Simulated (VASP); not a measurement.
## Dielectric function of AgI

Wanted: where AgI absorbs light, and how strongly it screens. The cell is of the zinc-blende type, one of the forms listed for this formula. The start is a cell from a database of measured crystal structures.

Program: VASP 6.6.1. Level of theory: PBE; plane waves and PAW (I, Ag), in the first sound run; inputs show where later runs differ. Results are calculated unless marked as measured.

The database entry behind the starting cell differs from later determinations by our own check (about 0.3 % short), so it need not match the best structure at ambient conditions.

### 1. The structure

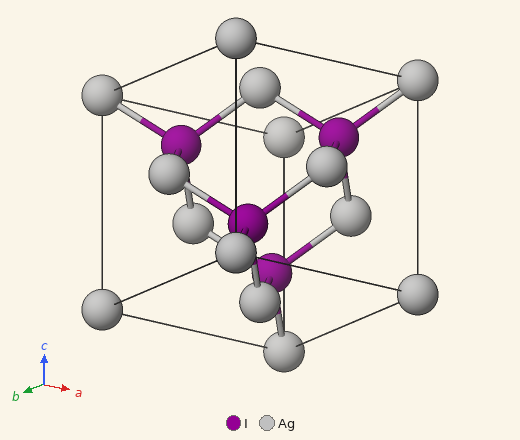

The starting structure, seen from a free direction (iodine purple, silver light grey). This picture shows the conventional cell, with its axes. Bonds to atoms that aren't drawn are left out. Some periodic images of atoms are drawn too.

As a file:

```cif
data_structure
_symmetry_space_group_name_H-M 'P 1'
_symmetry_Int_Tables_number 1
_cell_length_a 4.5771
_cell_length_b 4.5771
_cell_length_c 4.5771
_cell_angle_alpha 60.000
_cell_angle_beta 60.000
_cell_angle_gamma 60.000
_cell_volume 67.80
loop_
_atom_site_label
_atom_site_type_symbol
_atom_site_fract_x
_atom_site_fract_y
_atom_site_fract_z
_atom_site_occupancy
I1 I 0.75000 0.75000 0.75000 1
Ag2 Ag 0.00000 0.00000 0.00000 1
```

### 2. Ground state

The ground state comes first.

INCAR

```
SYSTEM = AgI
PREC = Accurate
ENCUT = 400
EDIFF = 1E-07
NELM = 100
ISMEAR = 0
SIGMA = 0.05
LREAL = .FALSE.
ALGO = Normal
GGA = PE
NBANDS = 15
LASPH = .TRUE.
LORBIT = 11
LWAVE = .FALSE.
LCHARG = .FALSE.
KPAR = 4
```

POSCAR

```
AgI
1.0
    0.0000000000      3.2365000000      3.2365000000
    3.2365000000      0.0000000000      3.2365000000
    3.2365000000      3.2365000000      0.0000000000
I Ag
1 1
Direct
    0.7500000000      0.7500000000      0.7500000000
    0.0000000000      0.0000000000      0.0000000000
```

KPOINTS

```
Automatic mesh
0
Gamma
6 6 6
0 0 0
```

The projector-augmented-wave data sets are I and Ag (PBE family, release 64).

Launch:

```
mpirun -np 4 vasp_std
```

What it wrote:

```text
[banner, memory and clock lines left out]
running    4 mpi-ranks, on    1 nodes
 distrk:  each k-point on    1 cores,    4 groups
 distr:  one band on    1 cores,    1 groups

 POSCAR found type information on POSCAR I Ag
 POSCAR found :  2 types and       2 ions
 LDA part: xc-table for (Slater+PW92), standard interpolation
 POSCAR, INCAR and KPOINTS ok, starting setup
 FFT: planning ... GRIDC
 FFT: planning ... GRID_SOFT
 FFT: planning ... GRID
 WAVECAR not read
 entering main loop
       N       E                     dE             d eps       ncg     rms          rms(c)
DAV:   1     0.793982976386E+02    0.79398E+02   -0.68232E+03   496   0.817E+02
DAV:   2    -0.205146959999E+01   -0.81450E+02   -0.77584E+02   599   0.183E+02
DAV:   3    -0.480554061510E+01   -0.27541E+01   -0.27496E+01   578   0.352E+01
DAV:   4    -0.485005780718E+01   -0.44517E-01   -0.44515E-01   734   0.423E+00
DAV:   5    -0.485016969577E+01   -0.11189E-03   -0.11189E-03   620   0.202E-01    0.536E+00
DAV:   6    -0.476011346588E+01    0.90056E-01   -0.26811E-01   536   0.743E+00    0.402E+00
DAV:   7    -0.475912654089E+01    0.98692E-03   -0.45077E-02   536   0.129E+00    0.170E+00
DAV:   8    -0.475925279220E+01   -0.12625E-03   -0.23983E-03   606   0.449E-01    0.260E-01
DAV:   9    -0.475944706203E+01   -0.19427E-03   -0.40088E-04   536   0.233E-01    0.602E-02
DAV:  10    -0.475948813786E+01   -0.41076E-04   -0.25124E-05   600   0.507E-02    0.213E-02
DAV:  11    -0.475952561487E+01   -0.37477E-04   -0.53734E-05   529   0.522E-02    0.159E-02
DAV:  12    -0.475952505524E+01    0.55963E-06   -0.20290E-06   613   0.150E-02    0.115E-02
DAV:  13    -0.475952516848E+01   -0.11324E-06   -0.10379E-06   543   0.591E-03    0.167E-03
DAV:  14    -0.475952522550E+01   -0.57016E-07   -0.21587E-07   474   0.446E-03
   1 F= -.47595252E+01 E0= -.47595252E+01  d E =-.232930E-11
```

The job ended after 3.4 s (4 MPI ranks of Intel Xeon 6975P-C (Granite Rapids), shared host; peak memory 0.62 GiB; 11 s of CPU time).

The logs omit lines about the potential files and the build; timing stands in the text.

OUTCAR, selected parts (step 2):

```text
ion  position               nearest neighbor table
   1  0.750  0.750  0.750-   2 2.80   2 2.80   2 2.80   2 2.80
   2  0.000  0.000  0.000-   1 2.80   1 2.80   1 2.80   1 2.80

  LATTYP: Found a face centered cubic cell.
 ALAT       =     6.4730000000

 Subroutine GETGRP returns: Found 24 space group operations
 (whereof 24 operations were pure point group operations)

The static configuration has the point symmetry T_d .

 Found     16 irreducible k-points:

   k-points           NKPTS =     16   k-points in BZ     NKDIM =     16   number of bands    NBANDS=     15

   dimension x,y,z NGX =    30 NGY =   30 NGZ =   30
   dimension x,y,z NGXF=    60 NGYF=   60 NGZF=   60

   ENCUT  =  400.0 eV  29.40 Ry    5.42 a.u.   7.46  7.46  7.46*2*pi/ulx,y,z

   NELECT =      18.0000    total number of electrons

 k-points in reciprocal lattice and weights: Automatic mesh
   0.00000000  0.00000000  0.00000000       0.005
   0.16666667  0.00000000  0.00000000       0.037
   0.33333333  0.00000000  0.00000000       0.037
   0.50000000  0.00000000  0.00000000       0.019
   0.16666667  0.16666667  0.00000000       0.028
   0.33333333  0.16666667  0.00000000       0.111
   0.50000000  0.16666667  0.00000000       0.111
  -0.33333333  0.16666667  0.00000000       0.111
  -0.16666667  0.16666667  0.00000000       0.056
[...]
-0.33333333  0.33333333  0.16666667       0.111
  -0.33333333  0.50000000  0.16666667       0.056

 average (electrostatic) potential at core
       1 -92.6284       2 -74.5928

 E-fermi :   3.4641

 k-point     1 :       0.0000    0.0000    0.0000
  band No.  band energies     occupation
    ...
      5       0.1286      2.00000
      6       0.1286      2.00000
      7       3.2465      2.00000
      8       3.2465      2.00000
      9       3.2465      2.00000
     10       4.5879      0.00000
     11       8.9781      0.00000
     12       8.9781      0.00000
     13       8.9781      0.00000
     14      12.1872      0.00000
    ...

 k-point     2 :       0.1667    0.0000    0.0000
  band No.  band energies     occupation
    ...
      5       0.1234      2.00000
      6       0.1234      2.00000
      7       2.2026      2.00000
      8       3.0562      2.00000
      9       3.0562      2.00000
     10       5.4788      0.00000
     11       8.7364      0.00000
     12       9.2584      0.00000
     13       9.2584      0.00000
     14      12.5365      0.00000
    ...

 k-point     3 :       0.3333    0.0000    0.0000
  band No.  band energies     occupation
    ...
      5       0.1364      2.00000
      6       0.1364      2.00000
      7       0.9015      2.00000
      8       2.6923      2.00000
      9       2.6923      2.00000
     10       5.9923      0.00000
     11       9.4996      0.00000
     12       9.4996      0.00000
     13       9.5502      0.00000
     14      12.3941      0.00000
    ...

  Total        0.8740621      0.8740621      0.8740621     -0.0000000     -0.0000000     -0.0000000
  in kB       20.6536132     20.6536132     20.6536132     -0.0000000     -0.0000000     -0.0000000
  external PRESSURE =      20.6536132 kB  Pullay stress =       0.0000000 kB

  energy-cutoff  :      400.00
  volume of cell :       67.80
      direct lattice vectors                 reciprocal lattice vectors
     0.000000000  3.236500000  3.236500000    -0.154487873  0.154487873  0.154487873
     3.236500000  0.000000000  3.236500000     0.154487873 -0.154487873  0.154487873
     3.236500000  3.236500000  0.000000000     0.154487873  0.154487873 -0.154487873

 POSITION                                       TOTAL-FORCE (eV/Angst)
 -----------------------------------------------------------------------------------
      4.85475      4.85475      4.85475         0.000000      0.000000      0.000000
      0.00000      0.00000      0.00000        -0.000000     -0.000000     -0.000000
 -----------------------------------------------------------------------------------
    total drift:                               -0.000000     -0.000000     -0.000000

  FREE ENERGIE OF THE ION-ELECTRON SYSTEM (eV)
  ---------------------------------------------------
  free  energy   TOTEN  =        -4.7595252255 eV

  energy  without entropy=       -4.7595252255  energy(sigma->0) =       -4.75952523

 total charge
# of ion       s       p       d       tot
------------------------------------------
    1        1.498   2.764   0.036   4.298
    2        0.309   0.231   9.295   9.835
--------------------------------------------------
tot          1.807   2.995   9.332  14.134

[... 3 further parts left out ...]
```

The gap is read on the k-mesh alone, so it is an upper bound where the band edges lie off the mesh.

Numbers from this step:

| Quantity | Value |
| --- | --- |
| free energy (TOTEN) | -4.760 eV |
| Fermi energy | 3.464 eV |
| pressure | 2.065 GPa |
| gap on the k-mesh | 1.341 eV |
| least direct gap on the k-mesh | 1.341 eV |

The cell has a gap of 1.34 eV on this mesh and a pressure of +2.1 GPa, which holds the misfit of the given cell and coordinates with this functional, and any error of cutoff, mesh and data sets. Spin-orbit coupling is left out, which can shift or reorder these edges.

### 3. Spectrum

LOPTICS sums the direct transitions; the mesh is finer and NBANDS larger than for the ground state.

Edit INCAR of step 2 so:

```diff
@@ -10,5 +10,4 @@
 GGA = PE
-NBANDS = 15
+NBANDS = 40
 LASPH = .TRUE.
-LORBIT = 11
 LWAVE = .FALSE.
@@ -16 +15,4 @@
 KPAR = 4
+LOPTICS = .TRUE.
+NEDOS = 2000
+CSHIFT = 0.1
```

POSCAR is that of step 2.

KPOINTS

```
Automatic mesh
0
Gamma
9 9 9
0 0 0
```

Launch:

```
mpirun -np 4 vasp_std
```

What it wrote:

```text
[... set-up lines as in an earlier step ...]
 entering main loop
       N       E                     dE             d eps       ncg     rms          rms(c)
DAV:   1     0.103870111313E+03    0.10387E+03   -0.54721E+03  2824   0.306E+02
DAV:   2    -0.209364924535E+00   -0.10408E+03   -0.90084E+02  3408   0.103E+02
DAV:   3    -0.480920204299E+01   -0.45998E+01   -0.45535E+01  3496   0.224E+01
DAV:   4    -0.485034152102E+01   -0.41139E-01   -0.41128E-01  3304   0.210E+00
DAV:   5    -0.485115841897E+01   -0.81690E-03   -0.81688E-03  3496   0.291E-01    0.536E+00
DAV:   6    -0.476317941302E+01    0.87979E-01   -0.76151E-02  3336   0.279E+00    0.388E+00
DAV:   7    -0.476028977543E+01    0.28896E-02   -0.10846E-02  3576   0.324E-01    0.178E+00
DAV:   8    -0.476038265128E+01   -0.92876E-04   -0.15406E-03  3360   0.131E-01    0.902E-02
DAV:   9    -0.476051620816E+01   -0.13356E-03   -0.10664E-04  3456   0.408E-02    0.396E-02
DAV:  10    -0.476057067153E+01   -0.54463E-04   -0.23847E-05  3360   0.192E-02    0.147E-02
DAV:  11    -0.476058122628E+01   -0.10555E-04   -0.66890E-06  3376   0.813E-03    0.852E-03
DAV:  12    -0.476058366640E+01   -0.24401E-05   -0.14378E-06  3352   0.429E-03    0.282E-03
DAV:  13    -0.476058375869E+01   -0.92286E-07   -0.29698E-07  3384   0.170E-03
   1 F= -.47605838E+01 E0= -.47605838E+01  d E =-.261804E-11
 optical routines
 imaginary and real dielectric function
 recalculating local potential from charge density
 direction            1
 direction            2
 direction            3
```

It took 9.6 s on 4 MPI ranks; peak memory 0.9 GiB; 36 s of CPU time.

OUTCAR, selected parts (step 3):

```text
The static configuration has the point symmetry T_d .

 Found     35 irreducible k-points:

   k-points           NKPTS =     35   k-points in BZ     NKDIM =     35   number of bands    NBANDS=     40

   NELECT =      18.0000    total number of electrons

 E-fermi :   3.4552

 k-point     1 :       0.0000    0.0000    0.0000
  band No.  band energies     occupation
    ...
      5       0.1282      2.00000
      6       0.1282      2.00000
      7       3.2454      2.00000
      8       3.2454      2.00000
      9       3.2454      2.00000
     10       4.5872      0.00000
     11       8.9776      0.00000
     12       8.9776      0.00000
     13       8.9776      0.00000
     14      12.1863      0.00000
    ...

 k-point     2 :       0.1111    0.0000    0.0000
  band No.  band energies     occupation
    ...
      5       0.1250      2.00000
      6       0.1250      2.00000
      7       2.6619      2.00000
      8       3.1553      2.00000
      9       3.1553      2.00000
     10       5.1160      0.00000
     11       8.7940      0.00000
     12       9.1190      0.00000
     13       9.1190      0.00000
     14      12.7444      0.00000
    ...

  Total        0.8694644      0.8694644      0.8694644      0.0000000      0.0000000      0.0000000
  in kB       20.5449729     20.5449729     20.5449729      0.0000000      0.0000000      0.0000000
  external PRESSURE =      20.5449729 kB  Pullay stress =       0.0000000 kB

 POSITION                                       TOTAL-FORCE (eV/Angst)
 -----------------------------------------------------------------------------------
      4.85475      4.85475      4.85475        -0.000000     -0.000000     -0.000000
      0.00000      0.00000      0.00000         0.000000      0.000000      0.000000
 -----------------------------------------------------------------------------------
    total drift:                               -0.000000     -0.000000     -0.000000

  FREE ENERGIE OF THE ION-ELECTRON SYSTEM (eV)
  ---------------------------------------------------
  free  energy   TOTEN  =        -4.7605837587 eV

  energy  without entropy=       -4.7605837587  energy(sigma->0) =       -4.76058376

 plasma frequency squared (from intraband transitions) (eV^2)
  --------------------------------------------------------------------------------------
       0.000       0.000       0.000
       0.000       0.000       0.000
       0.000       0.000       0.000

[... 6 parts as in an earlier step ...]

[... 6 further parts left out ...]
```

These are independent-particle spectra without excitons or local fields, and fine structure depends on the mesh and on CSHIFT.

Numbers from this step:

* free energy (TOTEN): -4.761 eV
* Fermi energy: 3.455 eV
* pressure: 2.054 GPa
* gap on the k-mesh: 1.342 eV
* least direct gap on the k-mesh: 1.342 eV

The imaginary dielectric function, xx has structure finer than the step of the table below, so its rows give means over 2 eV, whole bins alone (the curve runs from 0 to 25.0 eV). Peaks (eV: height): 3.3: 3.68, 3.8: 4.77, 5.5: 9.15, 6.6: 8.87, 7.8: 6.25.

Absorption under the direct gap is the tail of the CSHIFT broadening, and fine structure depends on the mesh. Imaginary dielectric function, xx against photon energy; means over each step:

```
photon energy (eV)  imaginary dielectric function, xx
                 2                               1.07
                 4                               3.33
                 6                               6.95
                 8                               4.46
                10                               2.08
                12                               1.04
                14                              0.974
                16                              0.798
                18                              0.533
                20                              0.437
                22                              0.319
```

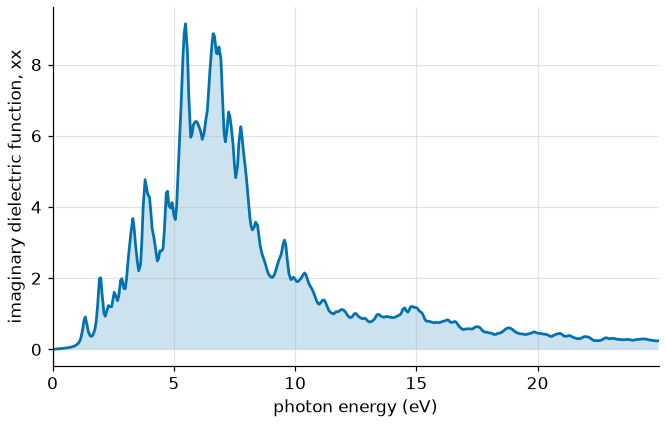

Imaginary dielectric function, xx, plotted against photon energy.

Table of real dielectric function, xx by photon energy:

```
photon energy (eV)  real dielectric function, xx
                 0                          5.64
                 1                          6.05
                 2                          5.85
                 3                          6.90
                 4                          4.91
                 5                          6.18
                 6                          3.26
                 7                         -1.24
                 8                         -2.38
                 9                        -0.886
                10                        -0.778
                11                        -0.640
                12                        -0.253
                13                        0.0431
                14                         0.289
                15                        0.0849
                16                         0.199
                17                         0.184
                18                         0.253
                19                         0.274
                20                         0.368
                21                         0.371
                22                         0.445
                23                         0.523
                24                         0.573
```

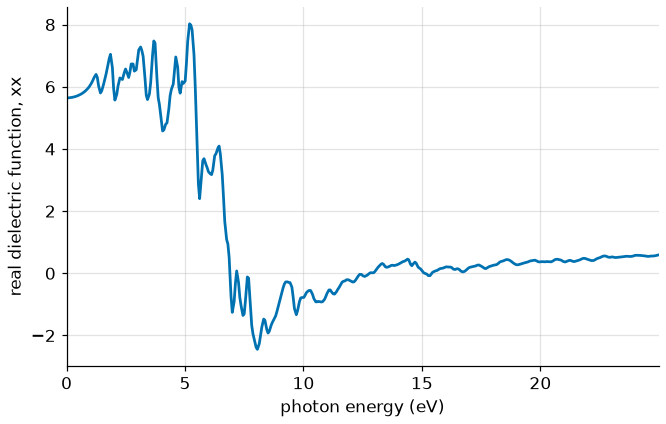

Real dielectric function, xx, plotted against photon energy.

(Continued in part 2 of 3.)

[Lines on the potential files, build, host, timing and source positions are cut from VASP's logs without a mark.]

[Logs are printed without paths, hosts, clocks, repeated set-up lines and the standing remarks that a program may print on its own settings, such as how far it seeks lower states.]

[Hosts, paths, dates, database ids (printed as entryN), source tags and the programs' standing remarks are cut or masked in the printed files.]
